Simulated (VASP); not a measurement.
# CdSe: crystal structure

CdSe, cubic, space group Fm3̄m (No. 225), a = 5.580 Å. This is the relaxed structure, by LDA in VASP.

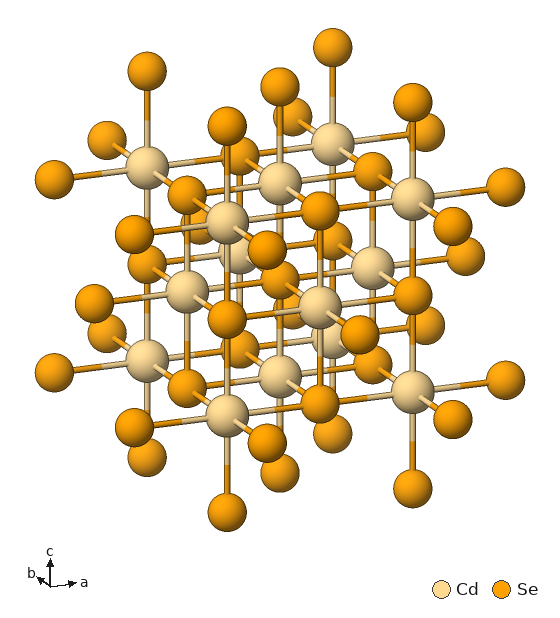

Atoms beyond the cell are drawn where they complete the neighbours of those inside.

**How many Se atoms surround each Cd, and how are they arranged?** Six Se, at the corners of a regular octahedron, 2.79 Å away.

**And seen from Se: to which atoms is it bound?** To six Cd.

**Which formula do these two numbers give?** Each Cd has 6 bonds to Se and each Se has 6 to Cd, so there is 6/6 = 1 Se for each Cd: CdSe.

This is not the usual form of CdSe, which has the space group P6₃mc.

Cost of the run (VASP, cell relaxation, LDA, CdSe, 2 atoms, k-mesh 6×6×6, cutoff 450 eV): 8.6 s of wall time on 4 MPI ranks of AMD EPYC 7R43 (Zen 3), shared host.
